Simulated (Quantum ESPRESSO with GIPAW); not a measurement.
# Chemical-shift anisotropy of ¹⁹F in Na₃MoO₃F₃

Na₃MoO₃F₃, trigonal, space group R3 (No. 146). GIPAW with PBEsol, as programmed for Quantum ESPRESSO, gave the shielding tensors, after the atoms had been relaxed in the given cell. A straight line, fitted to 14 measured shifts of other solids with a scatter of 7.1 ppm, turns shielding into shift; the zero is CFCl₃. The plot shows what the F site would give in a powder that doesn't spin, from the shielding tensor alone; couplings to other nuclei are left out, and 0.66 ppm of broadening is added. The tensor is scaled by the slope of the line, as the shift is.

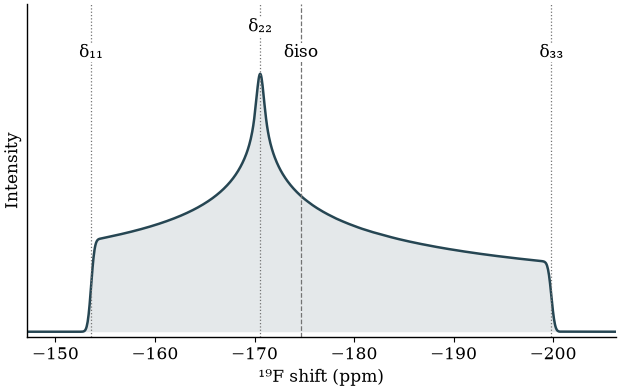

Each F atom has three Na at 2.26 to 2.35 Å. The pattern begins at δ₁₁ = −153.6 ppm, peaks at δ₂₂ = −170.6 ppm and ends at δ₃₃ = −199.8 ppm: the shifts with the field along each of the tensor's own axes. The span is 46.2 ppm. Fast spinning at the magic angle would gather all this into one line at the mean, −174.7 ppm.

Values given without a source come from calculations.

Measured cost of this study's runs, whether or not they are used above (PBEsol, Na3MoO3F3, 10 atoms, k-mesh 4×4×4, cutoff 75 Ry), all on 4 MPI ranks of Arm Neoverse V1, shared host:

| program | run | wall time |
| --- | --- | --- |
| Quantum ESPRESSO's pw.x | SCF | 2.1 min |
| Quantum ESPRESSO's gipaw.x | NMR shieldings | 24 min |

Each time is that of one step. Some steps read the files of earlier runs, which need not all be listed here.

[This study's Quantum ESPRESSO runs used a patched development version (8.0dev).]
